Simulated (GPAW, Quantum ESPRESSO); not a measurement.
# ZrCl (P-3m1): the Cl K absorption edge, part 2 of 4

Do two independent programs agree on the Cl K edge of ZrCl (P-3m1)? The same cell and functional are run with XSpectra and with GPAW.

Quantum ESPRESSO 7.5 and GPAW 26.7.0; core-hole supercells, plane-wave PAW LDA.

So far. Step 2 (Ground state of the crystal (Quantum ESPRESSO)): The mesh shows no gap, so the system is treated as a metal and the core electron is put at the Fermi level (neutral cell). Step 3 (Spectrum without a core hole, Cl atom 3 (Quantum …): Main maxima below 24 eV (height): 1.3 eV (0.80), 3.6 eV (1.55), 6.8 eV (1.34), 8.7 eV (1.60), 10.2 eV (1.48), 19.6 eV (1.23) and 20.8 eV (1.20).

**6. The atom with a core hole (Quantum ESPRESSO)**

Level of this step: all-electron atom with a core hole and its PAW potential, LDA, scalar-relativistic (Quantum ESPRESSO).

The final state has one core electron fewer, so a PAW data set is made for an atom with that hole.

Cl.lda-nl-kjpaw-1sch.ld1.in reads:

```
&input
   title='Cl', zed=17., rel=1, iswitch=3, dft='PZ',
   config='1s1 2s2 2p6 3s2 3p6 3d-1'
/
&inputp
   file_pseudopw='Cl.lda-nl-kjpaw-1sch.UPF', author='',
   lpaw=.true.,
   pseudotype=3,
   lloc=2,
   which_augfun='PSQ',
   rmatch_augfun_nc=.true.,
   nlcc=.true.,
   new_core_ps=.true.,
   rcore=1.3,
   tm=.true.,
   zval=8,
   lgipaw_reconstruction=.true., use_paw_as_gipaw=.true.
/
5
3S  1  0  2.00  0.00  1.20  1.30  0.0
3S  1  0  0.00  6.20  1.20  1.30  0.0
3P  2  1  6.00  0.00  1.30  1.60  0.0
3P  2  1  0.00  3.20  1.30  1.60  0.0
3D  3  2  0.00  1.50  1.10  1.10  0.0
```

Started as:

```bash
ld1.x < Cl.lda-nl-kjpaw-1sch.ld1.in > Cl.lda-nl-kjpaw-1sch.ld1.out
```

The program printed:

```text
     [... banner and references ...]
PAW data will be used for GIPAW calculation
     --------------------------- All-electron run ----------------------------

     Cl
     scalar relativistic calculation

     atomic number is 17.00
     dft =PZ   lsd =0 sic =0 latt =0  beta=0.20 tr2=1.0E-14
     Exchange-correlation= PZ
                           (   1   1   0   0   0   0   0)
     mesh =1157 r(mesh) = 101.16842 a.u. xmin = -7.00 dx = 0.01250
     1 Ry =  13.60569312 eV, c = 137.03599908

     n l     nl                  e(Ry)          e(Ha)          e(eV)
     1 0     1S 1( 1.00)      -214.4565      -107.2282     -2917.8290
     2 0     2S 1( 2.00)       -20.9292       -10.4646      -284.7562
     2 1     2P 1( 6.00)       -16.9142        -8.4571      -230.1290
[...]
final scf error:  8.5E-15 reached in  36 iterations

     Etot =    -712.933733 Ry,    -356.466867 Ha,   -9699.957589 eV

     Ekin =     714.722891 Ry,     357.361445 Ha,    9724.300320 eV
     Encl =   -1743.980913 Ry,    -871.990456 Ha,  -23728.069109 eV
     Eh   =     361.619279 Ry,     180.809639 Ha,    4920.080937 eV
     Exc  =     -45.294990 Ry,     -22.647495 Ha,    -616.269738 eV

     normalization and overlap integrals

     s(1S/1S) =  1.000000  <r> =   0.0896  <r2> =    0.0108  r(max) =   0.0588
     s(1S/2S) = -0.001298
     s(1S/3S) = -0.000424
     s(2S/2S) =  1.000000  <r> =   0.4258  <r2> =    0.2151  r(max) =   0.3471
     s(2S/3S) = -0.000231
     s(2P/2P) =  1.000000  <r> =   0.3790  <r2> =    0.1784  r(max) =   0.2806
     s(2P/3P) = -0.000172
     s(3S/3S) =  1.000000  <r> =   1.4379  <r2> =    2.4127  r(max) =   1.1964
     s(3P/3P) =  1.000000  <r> =   1.6620  <r2> =    3.3377  r(max) =   1.2895

[...]
final scf error:  8.5E-15 reached in  36 iterations

     Etot =    -712.933733 Ry,    -356.466867 Ha,   -9699.957589 eV

     Ekin =     714.722891 Ry,     357.361445 Ha,    9724.300320 eV
     Encl =   -1743.980913 Ry,    -871.990456 Ha,  -23728.069109 eV
     Eh   =     361.619279 Ry,     180.809639 Ha,    4920.080937 eV
     Exc  =     -45.294990 Ry,     -22.647495 Ha,    -616.269738 eV

     normalization and overlap integrals

     s(1S/1S) =  1.000000  <r> =   0.0896  <r2> =    0.0108  r(max) =   0.0588
     s(1S/2S) = -0.001298
     s(1S/3S) = -0.000424
     s(2S/2S) =  1.000000  <r> =   0.4258  <r2> =    0.2151  r(max) =   0.3471
     s(2S/3S) = -0.000231
     s(2P/2P) =  1.000000  <r> =   0.3790  <r2> =    0.1784  r(max) =   0.2806
     s(2P/3P) = -0.000172
     s(3S/3S) =  1.000000  <r> =   1.4379  <r2> =    2.4127  r(max) =   1.1964
     s(3P/3P) =  1.000000  <r> =   1.6620  <r2> =    3.3377  r(max) =   1.2895

     ------------------------ End of All-electron run ------------------------

     ---------------------- Testing the pseudopotential ----------------------

     Cl
     scalar relativistic calculation

     atomic number is 17.00   valence charge is  8.00
     dft = SLA  PZ   NOGX NOGC   lsd =0 sic =0 latt =0  beta=0.20 tr2=1.0E-14
     mesh =1157 r(mesh) = 101.16842 xmin = -7.00 dx = 0.01250

     n l     nl             e AE (Ry)        e PS (Ry)    De AE-PS (Ry)
     1 0     3S   1( 2.00)       -1.70167       -1.70168        0.00002
     2 1     3P   1( 6.00)       -0.77163       -0.77164        0.00001

     eps = 8.3E-17  iter =  4

     Etot =    -712.933733 Ry,    -356.466867 Ha,   -9699.957589 eV
     Etotps =   -78.621494 Ry,     -39.310747 Ha,   -1069.699917 eV

     Ekin =      52.885453 Ry,      26.442727 Ha,     719.543245 eV
     Encl =    -122.473888 Ry,     -61.236944 Ha,   -1666.342138 eV
     Ehrt =      36.261926 Ry,      18.130963 Ha,     493.368632 eV
     Ecxc =     -45.294984 Ry,     -22.647492 Ha,    -616.269656 eV
     (Ecc =      -0.379933 Ry,      -0.189966 Ha,      -5.169246 eV)

     ---------------------- End of pseudopotential test ----------------------
```

It took 0.67 s on 1 MPI rank of Arm Neoverse V2, shared host; peak memory 0.12 GiB.

Removing the core electron and adding it to the valence shell costs the free atom 2820.4 eV.

**7. Supercell with XCH, Cl atom 3 (Quantum ESPRESSO)**

The holes are 5.8 Å apart. The excited electron is kept in the cell, where it fills the lowest empty states and screens the hole.

scf.in reads:

```
&control
   calculation='scf', prefix='x', pseudo_dir='../pp', outdir='tmp', tprnfor=.true.
/
&system
   ibrav=0, nat=12, ntyp=3, nbnd=71
   ecutwfc=51, ecutrho=300
   occupations='smearing', smearing='mv', degauss=0.015
/
&electrons
   conv_thr=1.2e-07, electron_maxstep=120
   mixing_beta=0.5
/
ATOMIC_SPECIES
Zr 1.0 Zr.lda-spn-kjpaw.UPF
Cl0 1.0 Cl.lda-nl-kjpaw-1sch.UPF
Cl 1.0 Cl.lda-nl-kjpaw.UPF
CELL_PARAMETERS angstrom
  5.02081657 2.89876980 0.00000000
  0.00000000 -5.79753960 0.00000000
  0.00000000 0.00000000 -9.56814730
ATOMIC_POSITIONS crystal
Zr   0.00000000 0.66666667 0.63112519
Zr   0.33333333 0.33333333 0.63112519
Zr   0.66666667 0.00000000 0.63112519
Zr   0.33333333 0.00000000 0.36887481
Zr   0.66666667 0.66666667 0.36887481
Zr   0.00000000 0.33333333 0.36887481
Cl0  0.00000000 0.66666667 0.18094830
Cl   0.33333333 0.33333333 0.18094830
Cl   0.66666667 0.00000000 0.18094830
Cl   0.33333333 0.00000000 0.81905170
Cl   0.66666667 0.66666667 0.81905170
Cl   0.00000000 0.33333333 0.81905170
K_POINTS automatic
5 5 3 0 0 0
```

Started as:

```bash
OMP_NUM_THREADS=1 mpirun --oversubscribe --bind-to none -np 4 pw.x -nk 4 -in scf.in > scf.out
```

The program printed:

```text
     [... banner and references ...]
[banner, memory and clock lines left out]
using ibrav=0 with symmetry is DISCOURAGED, use correct ibrav instead

     G-vector sticks info

     bravais-lattice index     =            0
     lattice parameter (alat)  =      10.9558  a.u.
     unit-cell volume          =    1879.5009 (a.u.)^3
     number of atoms/cell      =           12
     number of atomic types    =            3
     number of electrons       =       115.00
     number of Kohn-Sham states=           71
     kinetic-energy cutoff     =      51.0000  Ry
     charge density cutoff     =     300.0000  Ry
     scf convergence threshold =      1.2E-07
     mixing beta               =       0.5000
     number of iterations used =            8  plain     mixing
     Exchange-correlation= SLA  PZ   NOGX NOGC
                           (   1   1   0   0   0   0   0)

     celldm(1)=  10.955762  celldm(2)=   0.000000  celldm(3)=   0.000000
     celldm(4)=   0.000000  celldm(5)=   0.000000  celldm(6)=   0.000000

     crystal axes: (cart. coord. in units of alat)
               a(1) = (   0.866025   0.500000   0.000000 )
               a(2) = (   0.000000  -1.000000   0.000000 )
               a(3) = (   0.000000   0.000000  -1.650381 )

     reciprocal axes: (cart. coord. in units 2 pi/alat)
               b(1) = (  1.154701  0.000000  0.000000 )
               b(2) = (  0.577350 -1.000000  0.000000 )
               b(3) = (  0.000000  0.000000 -0.605921 )

     PseudoPot. #1 for Zr:     Pseudo is Projector augmented-wave + core cor, Zval = 12.0

     PseudoPot. #2 for Cl:     Pseudo is Projector augmented-wave + core cor, Zval =  8.0

[...]
Davidson diagonalization with overlap
     ethr =  1.16E-09,  avg # of iterations =  3.2

     End of self-consistent calculation

          k = 0.0000 0.0000 0.0000 ( 11549 PWs)   bands (ev):

   -39.2276 -39.1467 -39.1381 -39.1381 -39.1063 -39.0892 -17.6852 -17.5320
   -17.5003 -17.5003 -17.4711 -17.4271 -17.4271 -17.2540 -17.2540 -17.1938
   -17.1938 -17.1909 -17.1682 -17.1350 -17.0277 -17.0277 -16.9408 -16.9408
[...]
7.0050   8.2018   8.4629   8.4629   9.0250   9.0644   9.0644   9.0726
    10.2612  10.2744  10.2744  10.5152  10.5152  10.7022  10.7022  10.7507
    10.7507  12.1916  12.3311  12.3311  12.8228  12.8229  12.9588

     [... bands of 11 further k-points ...]

     the Fermi energy is     9.8127 ev

!    total energy              =   -2258.31213822 Ry
     total all-electron energy =    -48454.460111 Ry
     estimated scf accuracy    <       0.00000006 Ry
     smearing contrib. (-TS)   =      -0.00297618 Ry
     internal energy E=F+TS    =   -2258.30916204 Ry

     The total energy is F=E-TS. E is the sum of the following terms:
     one-electron contribution =    -313.65469143 Ry
     hartree contribution      =     207.37854480 Ry
     xc contribution           =    -149.31834913 Ry
     ewald contribution        =    -518.40377493 Ry
     one-center paw contrib.   =   -1484.31089136 Ry

     convergence has been achieved in  11 iterations

     Forces acting on atoms (cartesian axes, Ry/au):

     atom    1 type  1   force =     0.00000000    0.00000000   -0.00504119
     atom    2 type  1   force =     0.00000000   -0.00000000   -0.00266031
     atom    3 type  1   force =     0.00000000    0.00000000   -0.00266031
[...]
atom   11 type  3   force =     0.00028005    0.00016168    0.01601579
     atom   12 type  3   force =     0.00000000   -0.00032337    0.01601579

     Total force =     0.095882     Total SCF correction =     0.000671

     XML data file, charge density, pseudopotentials, collected wavefunctions
```

The job ended after 74 s (4 MPI ranks; peak memory 0.36 GiB; 4.9 min of CPU time).

Energy with the hole: -659256.515 eV, cores included.

**8. Spectrum with XCH, Cl atom 3 (Quantum ESPRESSO)**

The Lanczos recursion gives the spectrum without computing empty bands; each polarisation needs a run of its own on the full k mesh. xe0 is set between filled and empty states, and states below it are cut, here at the Fermi level, which holds the excited electron. The file of filecore holds the core orbital, taken from the hole-free data set.

xspectra.in reads:

```
&input_xspectra
   calculation='xanes_dipole', edge='K'
   prefix='x', outdir='tmp', xiabs=2, xe0=9.8127
   xonly_plot=.false., x_save_file='xanes.sav'
   xniter=3000, xcheck_conv=20, xerror=0.005
   xcoordcrys=.false., xepsilon(1)=1, xepsilon(2)=0, xepsilon(3)=0
/
&plot
   xnepoint=413, xemin=-10, xemax=45, terminator=.true., cut_occ_states=.true.
   xgamma=0.4
/
&pseudos
   filecore='../Cl.wfc'
/
&cut_occ
   cut_desmooth=0.1, cut_stepl=0.05, cut_stepu=0.05, cut_ierror=1e-5
/
6 6 3 0 0 0
```

xspectra_1.in, as its differences from xspectra.in of step 8:

```diff
@@ -5,3 +5,3 @@
    xniter=3000, xcheck_conv=20, xerror=0.005
-   xcoordcrys=.false., xepsilon(1)=1, xepsilon(2)=0, xepsilon(3)=0
+   xcoordcrys=.false., xepsilon(1)=0, xepsilon(2)=0, xepsilon(3)=1
 /
```

Started as:

```bash
OMP_NUM_THREADS=1 mpirun --oversubscribe --bind-to none -np 4 xspectra.x -nk 4 -in xspectra.in > xspectra.out
```

The program printed:

```text
     [... banner and references ...]
Reading input_file

     calculation: xanes_dipole

     xepsilon  [cartesian coordinates]:   1.000000   0.000000   0.000000

     xonly_plot: FALSE
        => complete calculation: Lanczos + spectrum plot

     filecore (core-wavefunction file): ../Cl.wfc

     main plot parameters:
        cut_occ_states: TRUE
        gamma_mode:  constant
        -> using xgamma [eV]:  0.40
        xemin [eV]: -10.00
        xemax [eV]:  45.00
        xnepoint:  413
        xe0 [eV]:   9.812700 (energy zero read in input file)

     WARNING: variable ef_r is obsolete

                      Reading SCF save directory: x.save

     tmp/x.save/

     Exchange-correlation= PZ
                           (   1   1   0   0   0   0   0)

     G-vector sticks info

                           Getting the Fermi energy

     From SCF save directory:
        ehomo [eV]:   10.1449 (highest occupied level)
        elumo [eV]:   10.1987 (lowest occupied level)
        ef    [eV]:   10.1449

     -> ef (in eV) will be written in x_save_file

                           Energy zero of the spectrum

     -> ef will NOT be used as energy zero of the spectrum
       (because xe0 read in input file)

     G-vector sticks info

     bravais-lattice index     =            0
     lattice parameter (alat)  =      10.9558  a.u.
     unit-cell volume          =    1879.5009 (a.u.)^3
     number of atoms/cell      =           12
     number of atomic types    =            3
     number of electrons       =       115.00
     number of Kohn-Sham states=           71
     kinetic-energy cutoff     =      51.0000  Ry
     charge density cutoff     =     300.0000  Ry
     Exchange-correlation= PZ
                           (   1   1   0   0   0   0   0)

     celldm(1)=  10.955762  celldm(2)=   0.000000  celldm(3)=   0.000000
     celldm(4)=   0.000000  celldm(5)=   0.000000  celldm(6)=   0.000000

     crystal axes: (cart. coord. in units of alat)
               a(1) = (   0.866025   0.500000   0.000000 )
               a(2) = (   0.000000  -1.000000   0.000000 )
               a(3) = (   0.000000   0.000000  -1.650381 )

     reciprocal axes: (cart. coord. in units 2 pi/alat)
               b(1) = (  1.154701  0.000000  0.000000 )
               b(2) = (  0.577350 -1.000000  0.000000 )
               b(3) = (  0.000000  0.000000 -0.605921 )

     PseudoPot. #1 for Zr:     Pseudo is Projector augmented-wave + core cor, Zval = 12.0

     PseudoPot. #2 for Cl:     Pseudo is Projector augmented-wave + core cor, Zval =  8.0

     PseudoPot. #3 for Cl:     Pseudo is Projector augmented-wave + core cor, Zval =  7.0

     atomic species   valence    mass     pseudopotential
     Zr               12.00     1.00000     Zr( 1.00)
     Cl0               8.00     1.00000     Cl( 1.00)
     Cl                7.00     1.00000     Cl( 1.00)

      6 Sym. Ops. (no inversion) found

   Cartesian axes

     site n.     atom                  positions (alat units)
         1        Zr     tau(   1) = (   0.0000000  -0.6666667  -1.0415968  )
         2        Zr     tau(   2) = (   0.2886751  -0.1666667  -1.0415968  )
         3        Zr     tau(   3) = (   0.5773503   0.3333333  -1.0415968  )
         4        Zr     tau(   4) = (   0.2886751   0.1666667  -0.6087839  )
         5        Zr     tau(   5) = (   0.5773503  -0.3333333  -0.6087839  )
         6        Zr     tau(   6) = (   0.0000000  -0.3333333  -0.6087839  )
         7        Cl0    tau(   7) = (   0.0000000  -0.6666667  -0.2986336  )
         8        Cl     tau(   8) = (   0.2886751  -0.1666667  -0.2986336  )
         9        Cl     tau(   9) = (   0.5773503   0.3333333  -0.2986336  )
        10        Cl     tau(  10) = (   0.2886751   0.1666667  -1.3517471  )
        11        Cl     tau(  11) = (   0.5773503  -0.3333333  -1.3517471  )
        12        Cl     tau(  12) = (   0.0000000  -0.3333333  -1.3517471  )

     number of k points=   108  Marzari-Vanderbilt smearing, width (Ry)=  0.0150

     Number of k-points >= 100: set verbosity='high' to print them.

     Dense  grid:   164925 G-vectors     FFT dimensions: (  72,  72, 100)

     Smooth grid:    92393 G-vectors     FFT dimensions: (  54,  54,  90)

     The potential is recalculated from file :
     tmp/x.save/charge-density

     Starting wfcs are  102 atomic wfcs
     Checking if some PAW data can be deallocated...

               Reading core wavefunction file for the absorbing atom

     ../Cl.wfc successfully read

                              Attributing the PAW radii
                     for the absorbing atom [units: Bohr radius]

        PAW proj 1: r_paw(l= 0)= 1.95  (1.5*r_cut)
        PAW proj 2: r_paw(l= 0)= 1.95  (1.5*r_cut)
        PAW proj 3: r_paw(l= 1)= 2.40  (1.5*r_cut)
        PAW proj 4: r_paw(l= 1)= 2.40  (1.5*r_cut)

        NB: The calculation will not necessary use all these r_paw values.
            - For a edge in the electric-dipole approximation,
              only the r_paw(l=1) values are used.
            - For a K edge in the electric-quadrupole approximation,
              only the r_paw(l=2) values are used.

            - For a L2 or L3 edge in the electric-quadrupole approximation,

              all projectors (s, p and d) are used.

                          Starting XANES calculation
                     in the electric dipole approximation

     Method of calculation based on the Lanczos recursion algorithm
        - STEP 1: Construction of a kpoint-dependent Lanczos basis,
          in which the Hamiltonian is tridiagonal (each 'iter'
          corresponds to the calculation of one more Lanczos vector)
        - STEP 2: Calculation of the cross-section as a continued fraction
          averaged over the k-points.

     ... Begin STEP 1 ...

        Radial transition matrix element(s) used in the calculation of the
        initial vector of the Lanczos basis (|tilde{phi}_abs> normalized)
        | For PAW proj. (l=1) #1: radial matrix element =   0.019254763
        | For PAW proj. (l=1) #2: radial matrix element =   0.026369894

NB: the    27 k-point are not all listed below because npool=  4
        |-------------------------------------------------------------
        ! k-point #     1:  ( 0.0000,  0.0000,  0.0000),  0.0185,   1
        |-------------------------------------------------------------
 okvan= T
        |   Norm of the initial Lanczos vector: 0.18065453E-01
        |   Estimated error at iter     20:   1.00592720
        |   Estimated error at iter     40:   0.42842804
        |   Estimated error at iter     60:   0.26335298
        |   Estimated error at iter     80:   0.08181341
        |   Estimated error at iter    100:   0.08232697
[...]
!   => CONVERGED at iter    440 with error=  0.00432893
        |-------------------------------------------------------------
        ! k-point #     2:  ( 0.0000,  0.0000, -0.2020),  0.0185,   1
        |-------------------------------------------------------------
 okvan= T
        |   Norm of the initial Lanczos vector: 0.18066055E-01
[...]
!   => CONVERGED at iter    380 with error=  0.00361860
        |-------------------------------------------------------------
     [... 24 further k-points ...]
        ! k-point #    27:  ( 0.3849, -0.3333, -0.4039),  0.0185,   1
        |-------------------------------------------------------------
 okvan= T
        |   Norm of the initial Lanczos vector: 0.18063777E-01
[...]
|   Estimated error at iter    500:   0.00833908
        |   Estimated error at iter    520:   0.00950695
        |   Estimated error at iter    540:   0.00634250
        !   => CONVERGED at iter    560 with error=  0.00353352

     Results of STEP 1 successfully written in x_save_file
     x_save_file name:
     ->  xanes.sav
     x_save_file version:  2

     ... End STEP 1 ...

     ... Begin STEP 2 ...

     The spectrum is calculated using the following parameters:
        xe0 [eV]:    9.8127
        the occupied states are elimintate from the spectrum
        xemin [eV]: -10.00
        xemax [eV]:  45.00
        xnepoint:  413
        constant broadening parameter [eV]:    0.400
        Core level energy [eV]:  -2822.
         (from electron binding energy of neutral atoms in X-ray data booklet)

     Cross-section successfully written in xanes.dat

     ... End STEP 2 ...

                                END JOB XSpectra
```

Wall time 5.9 min (4 MPI ranks); peak memory 0.23 GiB.

The Cl K spectrum, Cl atom 3, excited-electron core hole (neutral cell) (energy from the energy zero of the input (xe0, at the border of filled and empty states); intensity scaled to a mean of 1 over the first 20 eV; the points at xe0, where the cut of filled states can leave a spike, are interpolated; polarised curves are means over the symmetry-equivalent atoms):

| E (eV) | isotropic | ε ⊥ c | ε ∥ c |
| --- | --- | --- | --- |
| -2.0 | 0.05 | 0.05 | 0.05 |
| -0.5 | 0.15 | 0.16 | 0.13 |
| 1.0 | 0.77 | 0.86 | 0.59 |
| 2.5 | 1.28 | 1.14 | 1.56 |
| 4.0 | 0.70 | 0.71 | 0.70 |
| 5.5 | 1.33 | 1.00 | 1.97 |
| 7.0 | 1.07 | 1.15 | 0.90 |
| 8.5 | 1.33 | 1.54 | 0.92 |
| 10.0 | 0.87 | 1.02 | 0.58 |
| 11.5 | 0.78 | 0.85 | 0.62 |
| 13.0 | 0.84 | 0.81 | 0.89 |
| 14.5 | 0.79 | 0.62 | 1.12 |
| 16.0 | 0.99 | 0.98 | 1.01 |
| 17.5 | 1.10 | 1.03 | 1.24 |
| 19.0 | 1.33 | 1.42 | 1.13 |
| 20.5 | 1.11 | 1.16 | 1.01 |
| 22.0 | 1.02 | 1.04 | 0.98 |
| 23.5 | 1.08 | 0.98 | 1.28 |
| 25.0 | 1.25 | 1.29 | 1.15 |
| 26.5 | 1.08 | 1.00 | 1.25 |
| 28.0 | 1.17 | 1.10 | 1.29 |
| 29.5 | 1.06 | 0.96 | 1.26 |
| 31.0 | 0.92 | 0.91 | 0.95 |

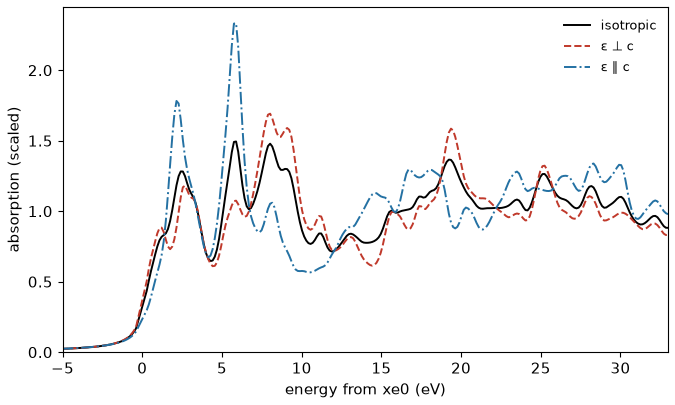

The Cl K edge, Cl atom 3, excited-electron core hole (neutral cell): main maxima at 5.9, 8.0 and 19.2 eV.

Main maxima below 24 eV (height): 2.4 eV (1.28), 5.9 eV (1.49), 8.0 eV (1.48), 11.2 eV (0.84), 19.2 eV (1.37) and 23.5 eV (1.08). 

The total-energy difference is 2826.81 eV. One term is added: -17.80 eV, since the hole is spin-paired here and a spin-polarised one costs that much less in the free atom (computed apart). The photon energy is then 2809.01 eV. The functional leaves an error in such absolute values: in the free atom LDA prices this hole 9.7 eV below PBE (computed apart), and PBE is itself good to a few eV.

[end of part 2 of 4]

[Banner, clock and machine lines of the logs are left out without a mark of their own.]

[Logs are printed without paths, hosts, clocks, repeated set-up lines and the standing remarks that a program may print on its own settings, such as how far it seeks lower states.]

[Hosts, paths, dates, database ids (printed as entryN), source tags and the programs' standing remarks are cut or masked in the printed files.]

[Lists of maxima count a maximum above −3 eV only where it reaches 4 % of the highest in the window and stands out from its surroundings by 2 % of it (1.5 % where it reaches 55 %); shoulders and weaker maxima are passed over, and of the rest the first, up to two pre-edge ones and the few strongest are named.]
